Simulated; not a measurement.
# Run report: CdTe, geometry relaxation

CdTe (F-43m, 2 atoms in the cell), computed with DFT PBE, scalar-relativistic, plane waves, PAW, no spin polarisation.

The structure derives from a Materials Project entry.

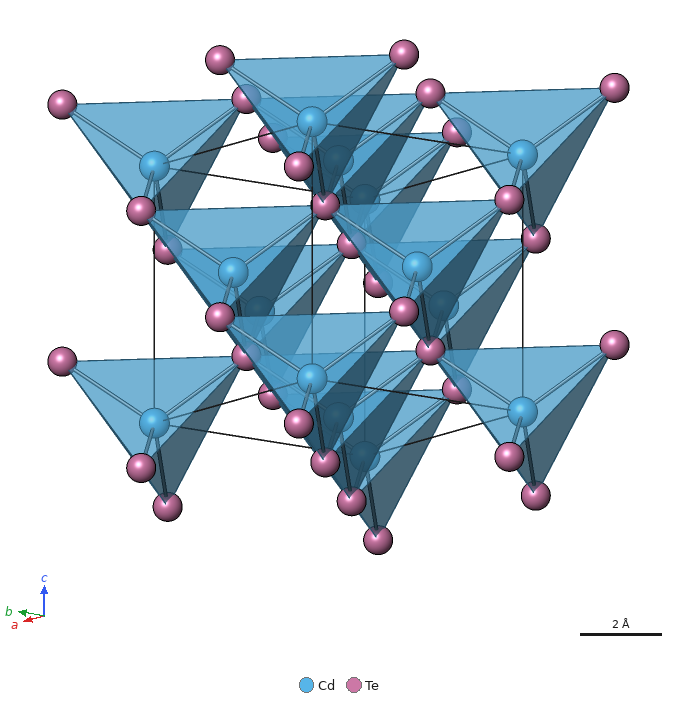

Fig. 1: The structure as given in the input (polyhedral view of the cell 4 times as large as that of the calculation, set on its symmetry axes, seen at an oblique angle; polyhedra are completed across the faces of the cell).

The input
```yaml
crystal:
  lattice:
    - [0.0, 3.28211356, 3.28211356]
    - [3.28211356, 0.0, 3.28211356]
    - [3.28211356, 3.28211356, 0.0]
  atoms:
    - { symbol: Cd, position: [0.0, 0.0, 0.0] }
    - { symbol: Te, position: [0.75, 0.75, 0.75] }
basis:
  ecutwfc: 420
kpoints:
  mp_grid: { grid: [8, 8, 8] }
hamiltonian:
  xc: pbe
scf:
  occupations: { method: gaussian, width: 0.02 }
output:
  forces: true
  stress: true
  eigenvalues: true
  write_density: true
  write_potential: true
  elf: true
  volumetric_format: npy
relax:
  adjacent_minimum: "off"
  f_tol: 0.005
  max_steps: 80
  cell: { stress_tol: 0.05 }
```

Hardware: 8 threads of Intel Xeon (Granite Rapids), 192 GiB of memory available, shared host.

Launch command:
```bash
dft run input.yaml --threads 8 --pin off --max-ram 20480MiB --backend cpu --events-out ev --progress --plain --runs-dir out
```

Log
```
Engine: dft, x86_64-unknown-linux-gnu
Pseudopotentials: kind: paw
Pseudopotential: Cd, paw, valence charge 20, recommended cutoff 420 eV (normal), Cd.paw
Pseudopotential: Te, paw, valence charge 16, recommended cutoff 420 eV (normal), Te.paw
Functional definition: PBE
  parameter kappa = 0.804
  parameter beta = 0.06672455060314922
  exchange = pbe_x(kappa = kappa, mu = beta*pi^2/3)
  correlation = pbe_c(beta = beta)
Crystal: 2 atoms, lattice volume = 70.712 Å³
Basis set: ecut = 420 eV, 1411 PW (Γ), exchange–correlation on 64×64×64 points (8 copies of the dense FFT grid, shifted against one another)
Bands: 22, of which v1, the nominal top of the filled ones, is band 18 counted from 1 (17 counted from 0)
Symmetry: 24 space group operations
Space group: F-43m (ITA 216), of the structure as read, at distance tolerance 4.1e-5 Å
k-points: 29 of 512 (time reversal used)
Non-local potential: Cd, projectors of the file, l = 0: 3, l = 1: 2, l = 2: 2, l = 3: 1
Non-local potential: Te, projectors of the file, l = 0: 2, l = 1: 2, l = 2: 2, l = 3: 2
PAW form: soft (Blöchl's): semilocal exchange-correlation on the pseudo side does not see the compensation charge
PAW one-centre angular grid: Cd, 590 points (default); XC on 64 Gauss nodes
PAW one-centre angular grid: Te, 590 points (default); XC on 64 Gauss nodes
Initial density: superposition of atomic densities (neutral atoms: chi_scale 0, normalization atom), corrected by the library's trained network
Initial wavefunctions: pseudopotential atomic-orbital guess
Functional: x = pbe(κ = 0.804, μ = 0.2195149727645171), c = pbe(β = 0.06672455060314922)
SCF iter   1: F=—  HF=-15235.334477 eV  |F-HF|=—  |Δ(HF+E_count)|=         —  Δρ=1.47e-3  dr2=3.86e-3  ethr=1.77e-3  ⟨swp⟩=6.2  Hψ=3043  notcnv=0
preconditioner: auto → none  [insulator: Δε(μ)=0.634 eV  Ē_g=11.261 eV  σ=0.020 eV  W_gap=1.00  n_scr=14 (ndim 8)  ℏωp=18.7 eV  f_vac=0.200  D(μ)=0.00/eV (n_scr^D=0)  ε∞_Penn≈3.8]
SCF iter   2: F=—  HF=-15235.333668 eV  |F-HF|=—  |Δ(HF+E_count)|=   8.10e-4  Δρ=5.46e-4  dr2=2.19e-4  ethr=1.07e-5  ⟨swp⟩=2.7  Hψ=1281  notcnv=0
SCF iter   3: F=—  HF=-15235.333727 eV  |F-HF|=—  |Δ(HF+E_count)|=   5.94e-5  Δρ=2.04e-4  dr2=3.13e-5  ethr=6.07e-7  ⟨swp⟩=3.0  Hψ=1227  notcnv=0
SCF iter   4: F=—  HF=-15235.333757 eV  |F-HF|=—  |Δ(HF+E_count)|=   2.99e-5  Δρ=8.92e-5  dr2=8.38e-6  ethr=8.70e-8  ⟨swp⟩=2.2  Hψ=952  notcnv=0
SCF iter   5: F=—  HF=-15235.333770 eV  |F-HF|=—  |Δ(HF+E_count)|=   1.37e-5  Δρ=2.51e-5  dr2=5.52e-7  ethr=2.33e-8  ⟨swp⟩=2.0  Hψ=899  notcnv=0
SCF iter   6: F=-15235.333772 eV  HF=-15235.333772 eV  |F-HF|=4.02e-8  |Δ(HF+E_count)|=   1.92e-6  Δρ=3.24e-6  dr2=9.29e-9  ethr=2.78e-10  ⟨swp⟩=11.8  Hψ=4556  notcnv=0
SCF 1 converged in 6 iterations: F = -15235.333772 eV  dr2 = 9.29e-9
  greatest PAW one-centre occupation: 1.000 electrons in one spin orbital (limit 2), on the Cd atom at site 0 (counted from 0), in its partial waves of l = 0
relax step   1: F+E_penalty+E_count = -15235.33377241 eV  Δ(F+E_penalty+E_count) = +0.000e0 eV  max|allowed force component| = 7.401e-17 eV/Å  Δτ_max = 0.0000 Å  P = +0.917 GPa  Ω = 70.712 Å³  (6 SCF iters, dr2 threshold 1.00e-7 eV, accepted)
Crystal: 2 atoms, lattice volume = 73.070 Å³
Initial density: handed on by an earlier stage of this run
Initial wavefunctions: those handed on with the density
iter 1 solved again at ethr=6.38e-7 eV; its pass at ethr=3.10e-3 eV (dr2=2.30e-4 eV) is discarded
SCF iter   1: F=—  HF=-15235.337672 eV  |F-HF|=—  |Δ(HF+E_count)|=         —  Δρ=5.88e-4  dr2=2.63e-4  ethr=6.38e-7  ⟨swp⟩=2.0  Hψ=3907  notcnv=0
preconditioner: auto → none  [insulator: Δε(μ)=0.568 eV  Ē_g=11.120 eV  σ=0.020 eV  W_gap=1.00  n_scr=14 (ndim 8)  ℏωp=18.4 eV  f_vac=0.209  D(μ)=0.00/eV (n_scr^D=0)  ε∞_Penn≈3.7]
SCF iter   2: F=—  HF=-15235.337673 eV  |F-HF|=—  |Δ(HF+E_count)|=   1.07e-6  Δρ=2.55e-4  dr2=5.15e-5  ethr=6.38e-7  ⟨swp⟩=1.8  Hψ=670  notcnv=0
SCF iter   3: F=—  HF=-15235.337686 eV  |F-HF|=—  |Δ(HF+E_count)|=   1.33e-5  Δρ=6.67e-5  dr2=4.87e-6  ethr=1.43e-7  ⟨swp⟩=2.0  Hψ=899  notcnv=0
SCF iter   4: F=—  HF=-15235.337685 eV  |F-HF|=—  |Δ(HF+E_count)|=   5.68e-7  Δρ=2.68e-5  dr2=5.26e-7  ethr=1.35e-8  ⟨swp⟩=3.0  Hψ=1189  notcnv=0
SCF iter   5: F=-15235.337685 eV  HF=-15235.337685 eV  |F-HF|=4.27e-8  |Δ(HF+E_count)|=   6.42e-8  Δρ=8.14e-6  dr2=3.16e-8  ethr=5.56e-10  ⟨swp⟩=10.1  Hψ=4578  notcnv=0
SCF 2 converged in 5 iterations: F = -15235.337685 eV  dr2 = 3.16e-8
relax step   2: F+E_penalty+E_count = -15235.33768545 eV  Δ(F+E_penalty+E_count) = -3.913e-3 eV  max|allowed force component| = 2.862e-17 eV/Å  Δτ_max = 0.0000 Å  P = -0.280 GPa  Ω = 73.070 Å³  energy of the carried Pulay correction = -5.041e-4 eV  (5 SCF iters, dr2 threshold 2.00e-7 eV, accepted)
Crystal: 2 atoms, lattice volume = 72.505 Å³
iter 1 solved again at ethr=1.88e-7 eV; its pass at ethr=3.10e-3 eV (dr2=6.76e-5 eV) is discarded
SCF iter   1: F=—  HF=-15235.338325 eV  |F-HF|=—  |Δ(HF+E_count)|=         —  Δρ=1.38e-4  dr2=1.42e-5  ethr=1.88e-7  ⟨swp⟩=3.0  Hψ=3717  notcnv=0
preconditioner: auto → none  [insulator: Δε(μ)=0.582 eV  Ē_g=11.150 eV  σ=0.020 eV  W_gap=1.00  n_scr=14 (ndim 8)  ℏωp=18.5 eV  f_vac=0.204  D(μ)=0.00/eV (n_scr^D=0)  ε∞_Penn≈3.8]
SCF iter   2: F=—  HF=-15235.338322 eV  |F-HF|=—  |Δ(HF+E_count)|=   3.19e-6  Δρ=5.65e-5  dr2=2.52e-6  ethr=3.94e-8  ⟨swp⟩=2.2  Hψ=818  notcnv=0
SCF iter   3: F=—  HF=-15235.338323 eV  |F-HF|=—  |Δ(HF+E_count)|=   4.64e-7  Δρ=1.48e-5  dr2=2.58e-7  ethr=7.00e-9  ⟨swp⟩=2.0  Hψ=899  notcnv=0
SCF iter   4: F=-15235.338323 eV  HF=-15235.338323 eV  |F-HF|=2.64e-9  |Δ(HF+E_count)|=   3.98e-8  Δρ=5.17e-6  dr2=1.76e-8  ethr=5.43e-10  ⟨swp⟩=10.1  Hψ=4596  notcnv=0
SCF 3 converged in 4 iterations: F = -15235.338323 eV  dr2 = 1.76e-8
relax step   3: F+E_penalty+E_count = -15235.33832257 eV  Δ(F+E_penalty+E_count) = -6.371e-4 eV  max|allowed force component| = 5.031e-17 eV/Å  Δτ_max = 0.0000 Å  P = -0.013 GPa  Ω = 72.505 Å³  energy of the carried Pulay correction = -3.859e-4 eV  (4 SCF iters, dr2 threshold 1.95e-7 eV, accepted)
Initial wavefunctions: pseudopotential atomic-orbital guess (no wavefunctions were taken with the density)
iter 1 solved again at ethr=9.70e-8 eV; its pass at ethr=3.10e-3 eV (dr2=3.49e-5 eV) is discarded
SCF iter   1: F=—  HF=-15235.337745 eV  |F-HF|=—  |Δ(HF+E_count)|=         —  Δρ=1.68e-4  dr2=7.63e-7  ethr=9.70e-8  ⟨swp⟩=4.0  Hψ=4779  notcnv=0
preconditioner: auto → none  [insulator: Δε(μ)=0.585 eV  Ē_g=11.151 eV  σ=0.020 eV  W_gap=1.00  n_scr=14 (ndim 8)  ℏωp=18.5 eV  f_vac=0.204  D(μ)=0.00/eV (n_scr^D=0)  ε∞_Penn≈3.8]
SCF iter   2: F=—  HF=-15235.338457 eV  |F-HF|=—  |Δ(HF+E_count)|=   7.12e-4  Δρ=8.31e-5  dr2=1.71e-7  ethr=2.12e-9  ⟨swp⟩=3.2  Hψ=1287  notcnv=0
SCF iter   3: F=—  HF=-15235.338678 eV  |F-HF|=—  |Δ(HF+E_count)|=   2.21e-4  Δρ=2.19e-5  dr2=4.54e-8  ethr=4.76e-10  ⟨swp⟩=2.2  Hψ=905  notcnv=0
SCF iter   4: F=—  HF=-15235.338692 eV  |F-HF|=—  |Δ(HF+E_count)|=   1.40e-5  Δρ=5.22e-6  dr2=2.26e-9  ethr=1.26e-10  ⟨swp⟩=2.1  Hψ=893  notcnv=0
SCF iter   5: F=—  HF=-15235.338693 eV  |F-HF|=—  |Δ(HF+E_count)|=   7.91e-7  Δρ=8.99e-7  dr2=2.17e-10  ethr=6.28e-12  ⟨swp⟩=2.1  Hψ=1021  notcnv=0
SCF iter   6: F=—  HF=-15235.338693 eV  |F-HF|=—  |Δ(HF+E_count)|=   2.24e-8  Δρ=1.69e-7  dr2=2.35e-11  ethr=1.00e-12  ⟨swp⟩=2.0  Hψ=899  notcnv=0
SCF iter   7: F=-15235.338693 eV  HF=-15235.338693 eV  |F-HF|=0.00e0  |Δ(HF+E_count)|=  4.02e-10  Δρ=2.57e-8  dr2=7.05e-13  ethr=1.00e-12  ⟨swp⟩=6.1  Hψ=2689  notcnv=0
SCF 4 converged in 7 iterations: F = -15235.338693 eV  dr2 = 7.05e-13
relax step   4: F+E_penalty+E_count = -15235.33869301 eV  Δ(F+E_penalty+E_count) = -3.704e-4 eV  max|allowed force component| = 5.031e-17 eV/Å  Δτ_max = 0.0000 Å  P = -0.015 GPa  Ω = 72.505 Å³  stress off target by 1.53e-2 GPa  SCF on the basis re-selected at this cell (its energy is not comparable with the rows above)  (7 SCF iters)
```

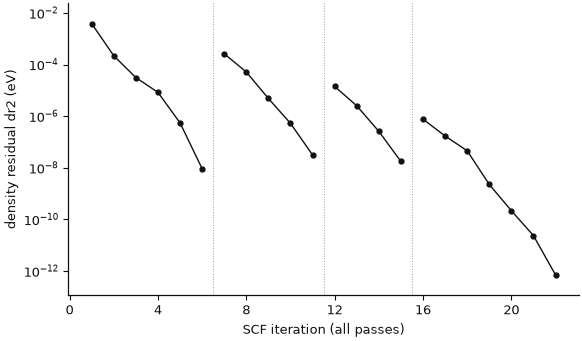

Fig. 2: Convergence of the self-consistent field: density residual dr2 against the SCF iteration. The dotted lines part the SCF passes of the relaxation: geometry steps, rejected trials and re-solves on a re-selected basis. The passes take 6, 5, 4 and 7 iterations.

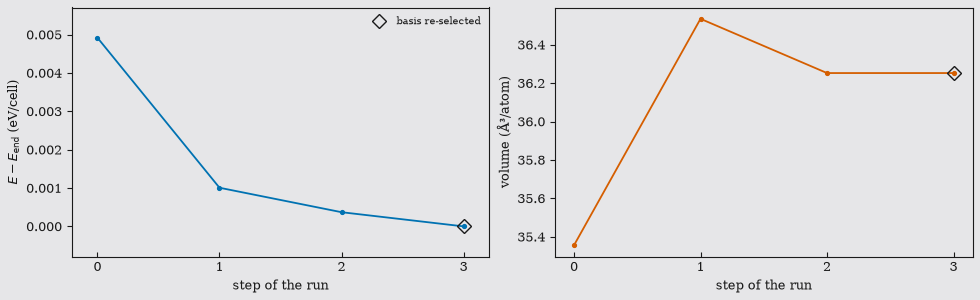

Fig. 3: Progress of the relaxation, step by step (the first geometry is step 0 here and step 1 in the log).

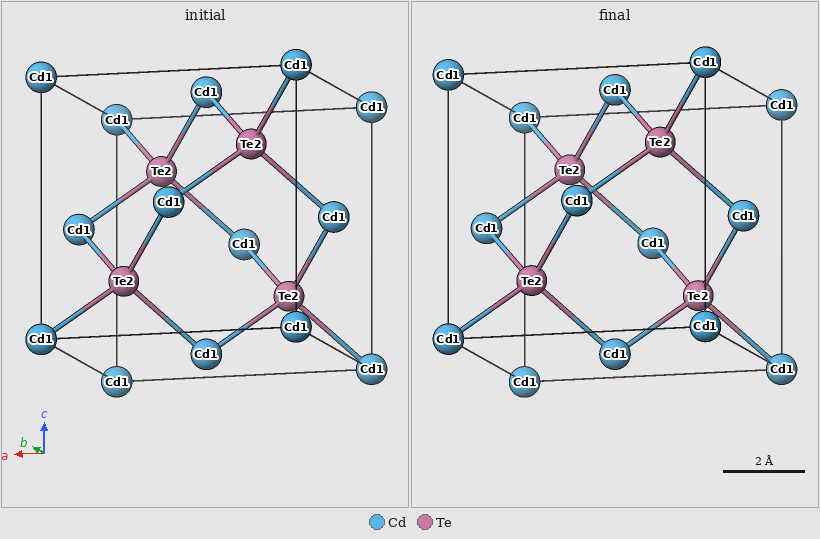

Fig. 4: Before (left) and after (right) the relaxation, at one scale (ball-and-stick view of the cell 4 times as large as that of the calculation, set on its symmetry axes, seen at an oblique angle). No atom moves by more than 0.005 Å relative to the cell. The drawn cell changes as follows: a = b = c 6.564 → 6.619 Å (+0.8 %); the volume changes by +2.5 %. Among the contacts that change: Cd1–Te2 2.842 → 2.866 Å. The space group stays F-43m (No. 216). The energy falls by 4.6 meV per cell of the calculation in 2 geometry steps. All forces vanish by symmetry, so only the cell relaxes. The pressure goes from 0.92 to −0.02 GPa. A last SCF at the same geometry on a re-selected plane-wave basis shifts the energy by −0.4 meV per cell of the calculation. (Atoms are counted from 1 in the order of the input.)

```
basis re-selected at this cell: Δ(F+E_penalty+E_count) = -3.704e-4 eV, ΔP = -0.002 GPa vs the last step (what re-selecting the basis moved, of the pressure what is left beyond the Pulay correction that the steps carried, after the strain that the cell walked since its last selection, with what the two solves' SCF thresholds leave and, on support functions, any second-order correction that the steps lacked; it is no measure of the basis error at this ecutwfc). This SCF's stress stands 1.53e-2 GPa from its target on what of the cell is left free (relax.cell.stress_tol is 5.00e-2 GPa) and its largest allowed force component is 5.03e-17 eV/Å (relax.f_tol is 5.00e-3 eV/Å): within both
SCF converged after 7 iterations
Free energy (F): -15235.338693 eV
Harris-Foulkes:  -15235.338693 eV  (|F-HF|=0.00e0)
Internal energy: -15235.338693 eV  (E = F + TS)
E sigma→0 (E₀):  -15235.338693 eV
Fermi energy:    6.888134 eV
--- Per-component energies (eV) ---
  E_band       = -815.319573
  E_kinetic    = 684.544702
  E_local      = -5556.605250  (includes V_loc(G=0)·N_el)
  E_nonlocal   = -276.744589
  E_hartree    = 2789.682108
  E_xc         = -300.454994
  E_vxc        = -324.980601  (∫ρ·V_xc dr)
  E_paw        = -8746.041096  (= ΣΔE_a)
  E_vpaw       = -920.897840  (= ΣTr[D̂ρ^β])
  E_aug_tail   = -0.000160  (compensation charges beyond the density's cutoff)
  E_ewald      = -3829.719415
  E_smearing   = -0.000000  (= −TS)
  E_closure    = 0.000000  (closes the sum)
  Σ components = -15235.338693   (vs F -15235.338693, Δ=0.00e0)
--- Forces (eV/Å), atoms counted from 1 ---
  atom   1  Cd     0.00000000     0.00000000     0.00000000
  atom   2  Te     0.00000000    -0.00000000    -0.00000000
  max |Σ_I F_I| component: 7.52e-17 eV/Å
--- Stress (GPa, compression-positive) ---
       -0.015347      -0.000000      -0.000000
        0.000000      -0.015347       0.000000
       -0.000000       0.000000      -0.015347
  P = ⅓ Tr σ = -0.0153 GPa (-0.153 kbar)
--- Band table (eV; the first three rows and the last of 29) ---
  k-point 0: bands = ["-95.3812", "-56.4434", "-56.4434", "-56.4434", "-29.2937", "-29.2937", "-29.2937", "-29.2878", "-29.2878", "-4.2356", "-1.4847", "-1.4847", "-1.4847", "-1.2678", "-1.2678", "6.5958", "6.5958", "6.5958", "7.1797", "11.2495", "11.2495", "11.2495"]
  k-point 1: bands = ["-95.3812", "-56.4434", "-56.4434", "-56.4434", "-29.2937", "-29.2937", "-29.2937", "-29.2878", "-29.2878", "-4.1854", "-1.4755", "-1.4755", "-1.4422", "-1.2684", "-1.2684", "5.4159", "6.4762", "6.4762", "8.0761", "11.1969", "11.4428", "11.4428"]
  k-point 2: bands = ["-95.3812", "-56.4434", "-56.4434", "-56.4434", "-29.2937", "-29.2936", "-29.2936", "-29.2877", "-29.2877", "-4.0641", "-1.4550", "-1.4550", "-1.3050", "-1.2679", "-1.2679", "4.0371", "6.2199", "6.2199", "8.4770", "11.7618", "11.7618", "11.8433"]
  k-point 28: bands = ["-95.3812", "-56.4434", "-56.4434", "-56.4434", "-29.2937", "-29.2936", "-29.2933", "-29.2877", "-29.2875", "-3.7930", "-1.3835", "-1.3761", "-1.2914", "-1.2662", "-0.7831", "2.7097", "4.5190", "4.6581", "10.6277", "11.2988", "12.0845", "12.9379"]
--- Relaxed structure (3 steps of the walk, 3 accepted, 1 SCFs on fresh bases) ---
  F+E_penalty+E_count = -15235.33869301 eV   max|allowed force component| = 5.031e-17 eV/Å   (the final SCF, on the basis selected at the relaxed cell)
  cell:  # Å, volume = 72.5051 Å³
    - [3.566760423026912e-33, 3.309631154945173, 3.309631154945173]
    - [3.309631154945173, 5.503001795527237e-33, 3.309631154945173]
    - [3.309631154945173, 3.309631154945173, 6.216353880132619e-33]
  atoms:
    - { symbol: Cd, position: [1.3887496938760575e-33, -1.1344715809128357e-33, -1.4083095487193823e-33] }
    - { symbol: Te, position: [0.7499999999999999, 0.7499999999999999, 0.7499999999999999] }
```

Trajectory as extended XYZ (Å, eV, eV/Å), 4 frames, from step=1 to step=4
```
2
Lattice="0.0000 3.2821 3.2821 3.2821 0.0000 3.2821 3.2821 3.2821 0.0000" Properties=species:S:1:pos:R:3:forces:R:3 step=1 energy=-15235.33377 pressure_GPa=0.92
Cd    0.0000    0.0000    0.0000    0.0000   0.0000   0.0000
Te    4.9232    4.9232    4.9232    0.0000   0.0000   0.0000
2
Lattice="0.0000 3.3182 3.3182 3.3182 0.0000 3.3182 3.3182 3.3182 0.0000" Properties=species:S:1:pos:R:3:forces:R:3 step=2 energy=-15235.33769 pressure_GPa=-0.28
Cd    0.0000    0.0000    0.0000    0.0000   0.0000   0.0000
Te    4.9773    4.9773    4.9773    0.0000   0.0000   0.0000
2
Lattice="0.0000 3.3096 3.3096 3.3096 0.0000 3.3096 3.3096 3.3096 0.0000" Properties=species:S:1:pos:R:3:forces:R:3 step=3 energy=-15235.33832 pressure_GPa=-0.01
Cd    0.0000    0.0000    0.0000    0.0000   0.0000   0.0000
Te    4.9644    4.9644    4.9644    0.0000   0.0000   0.0000
2
Lattice="0.0000 3.3096 3.3096 3.3096 0.0000 3.3096 3.3096 3.3096 0.0000" Properties=species:S:1:pos:R:3:forces:R:3 step=4 energy=-15235.33869 pressure_GPa=-0.02
Cd    0.0000    0.0000    0.0000    0.0000   0.0000   0.0000
Te    4.9644    4.9644    4.9644    0.0000   0.0000   0.0000
```

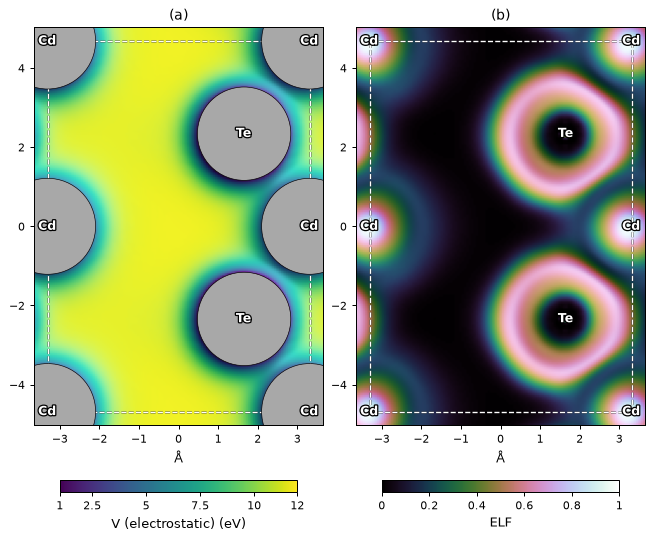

Fig. 5: (a) electrostatic potential (local pseudopotential plus Hartree) felt by an electron; (b) ELF on the (101) plane of the conventional cell. Grey discs, where drawn, cover atomic cores. Cd–Te (2.87 Å): the ELF peaks at about 0.70 in the valence shell of Te, 1.2 Å from its nucleus, and drops to about 0.15 between the two atoms. The strong features right at Cd lie inside the PAW spheres (semicore, d or f shells) and say nothing about bonding. Outside the cores the potential energy rises away from the atoms and is highest about 2.9 Å from the nearest atoms; outside the discs it spans about 10 eV, and its zero is arbitrary. Core electrons are frozen (PAW), so the fields are smoothed inside the atomic spheres.

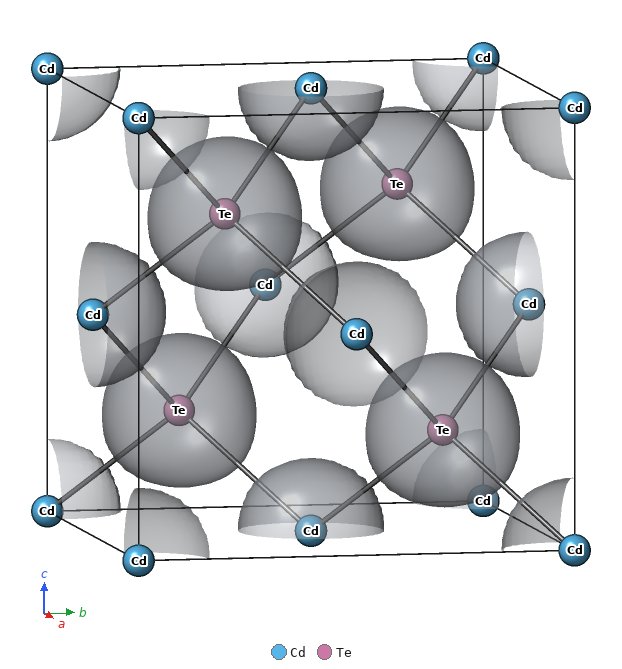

Fig. 6: Isosurface of the valence charge density (pseudo) at 0.4 e/Å³ (grey), seen slightly off an axis. Sticks mark near contacts. The outline is the cell set on symmetry axes. At this value the density breaks into separate islands; it holds about 85 % of the electrons treated as valence (semicore included). It is pinched off along the Cd–Te (2.87 Å) contacts. On the grid the lowest density along these lines, outside the cores, is 0.31 e/Å³ (Cd–Te, 2.87 Å).

Results in brief

- outcome: converged
- space group (tolerance 0.01 Å): F-43m (216)
- electrons treated: 36
- free energy: −15235.3387 eV
- Fermi energy: 6.888 eV
- gap on the k-point mesh: 0.58 eV
- pressure: −0.02 GPa
- final volume: 72.51 Å³
- largest force (length of the vector) at the end: under 0.001 eV/Å
- final cell: a = 4.681 Å, b = 4.681 Å, c = 4.681 Å, α = 60.00°, β = 60.00°, γ = 60.00°
- wall time: 2.7 s (CPU time 18 s)
- peak memory: 0.54 GiB
